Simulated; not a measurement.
## Electronic structure of NaSi2P3 in real space

```
CELL_PARAMETERS angstrom
3.48390 0.00000 0.00000
-1.74195 3.01714 0.00000
0.00000 0.00000 9.99379
ATOMIC_POSITIONS crystal
Na 0.00000 0.00000 0.00000
Si 0.33333 0.66667 0.65925
Si 0.66667 0.33333 0.34075
P 0.33333 0.66667 0.22267
P 0.66667 0.33333 0.77733
P 0.00000 0.00000 0.50000
```

Space group P-3m1; a structure from a database of computed crystals, not necessarily the ambient phase; a generated structure, not necessarily the stable one.

These are results of an electronic-structure code, DFT PBE, scalar-relativistic, plane waves, PAW, not measurements.

The density is the valence pseudo-density of a PAW calculation; it isn't the true density close to the nuclei.

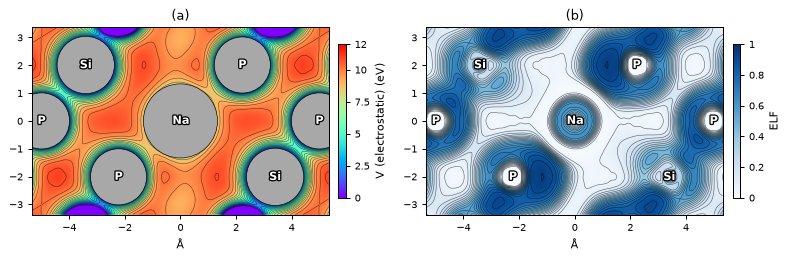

Figure 1. (a) electrostatic potential energy of an electron; (b) ELF on the (110) plane of the conventional cell. Grey discs cover the atomic cores in the potential map.

Q: What does the map show?

A: The section cuts through Na, Si and P sites. Na–P (3.00 Å): the ELF peaks at about 0.90 in the valence shell of P, 0.9 Å from its nucleus, and is about 0.55 at the midpoint. The features right at Na lie inside the PAW spheres, where the map follows smoothed inner orbitals and isn't to be read closely. Outside the cores the potential energy rises away from the atoms and is highest about 2.1 Å from the nearest atoms; its zero is arbitrary.

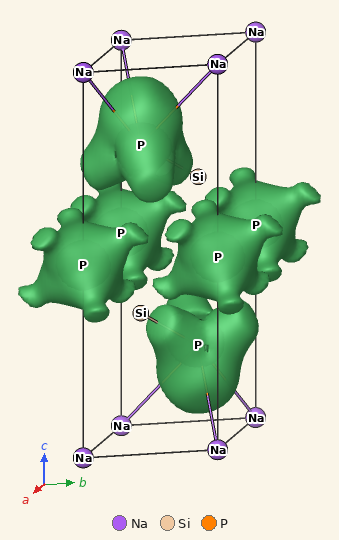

Figure 2. Isosurface of the ELF at 0.7 (green), seen slightly off an axis. Only the valence region is drawn (cores and ρ < 0.01 e/Å³ removed). Sticks mark near contacts.

Q: What do the ELF domains correspond to?

A: The surface consists of two regions on P in which the atom's valence shell and bonds are merged and one region wrapped around P (its valence shell), counted in one cell of 6 atoms. Any copies at cell faces, edges or corners count once.


Si–P (2.33 Å): the ELF peaks at about 0.90 between the atoms.

Q: Metal or insulator at this level of theory?

A: It is gapless in this calculation (a metal or semimetal).

Q: Which way does charge flow, and how much by Bader's partition?

A: Electrons move from Na and Si towards P. Bader charges: Na +0.80, Si +1.38 and P −1.40 to −0.76 e.

The PBE single point behind this (6 atoms in its input) took 57 s on one thread of Intel Xeon 6975P-C (Granite Rapids), with a peak memory of 0.57 GiB. The command was `dft run input.yaml --threads 1 --pin off --max-ram 2560MiB --backend cpu --events-out ev --progress --plain --runs-dir out`. The host was shared, and the program was a development build.
